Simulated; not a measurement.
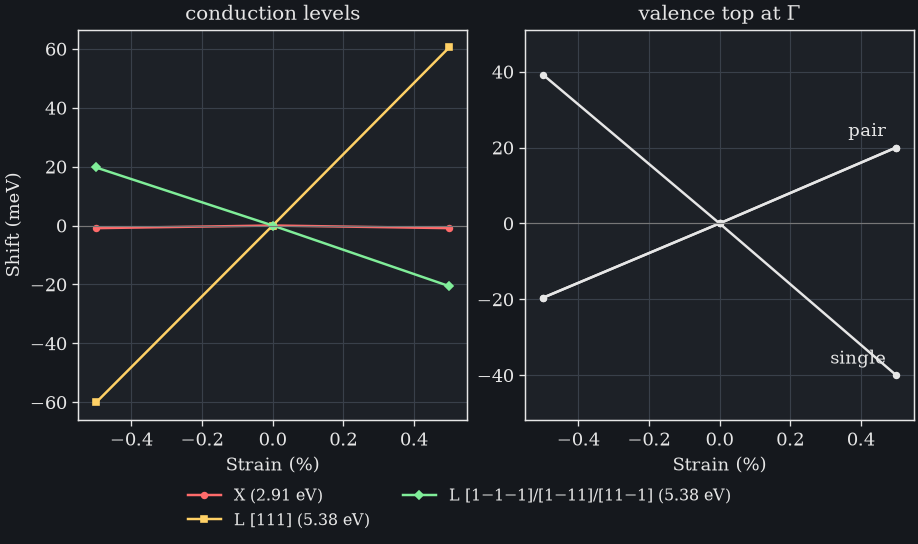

Shifts of the lowest conduction level at the points named, against the centre of the valence top at Γ (unstrained energies in the legend), and the splitting of that top about its centre. Directions are on the cubic axes. The lowest empty level at Γ is degenerate or close to the next one, and isn't followed.

System: zincblende BeS, space group F-43m, 2 atoms in the primitive cell, in a cell relaxed beforehand; cubic a = 4.838 Å. Here equal engineering shears of ±0.5 % are applied in xy, yz and zx, and the atoms are carried along without relaxing. PBEsol, built-in PAW set, no spin polarisation, no spin-orbit coupling, 8×8×8 k mesh, 420 eV cutoff, fixed occupations.

Question: How fast does each conduction level move?

Answer: For each 1 % of strain: 0 meV at X, +121 meV at L [111] and −40 meV at L [1−1−1]/[1−11]/[11−1].

Question: What shear deformation potential follows for the L levels?

Answer: For the L levels, with εxy half the engineering shear γ, E[111] − E[others] = (8/3) Ξu εxy = (4/3) Ξu γ. The splitting is +161 meV for γ = 1 %, so Ξu = 12.1 eV, for atoms that aren't relaxed.

Question: How does the valence top split?

Answer: The threefold valence top splits at 119 meV for each 1 % of strain; at positive shear the single level lies below the pair.

The PAW data sets were made with another functional. LDA, GGA and most meta-GGA functionals understate gaps. Spin-orbit coupling, left out here, splits this threefold top even without strain.

Cost: 3 timed runs behind this (inputs of 2 atoms) took 1.4 to 4.8 s of wall time each, on one thread of Arm Neoverse V1. Launch command: `dft run input.yaml --threads 1 --pin off --max-ram 3072MiB --backend cpu --events-out ev --progress --plain --runs-dir out`. The hosts were shared, and the program was a development build.
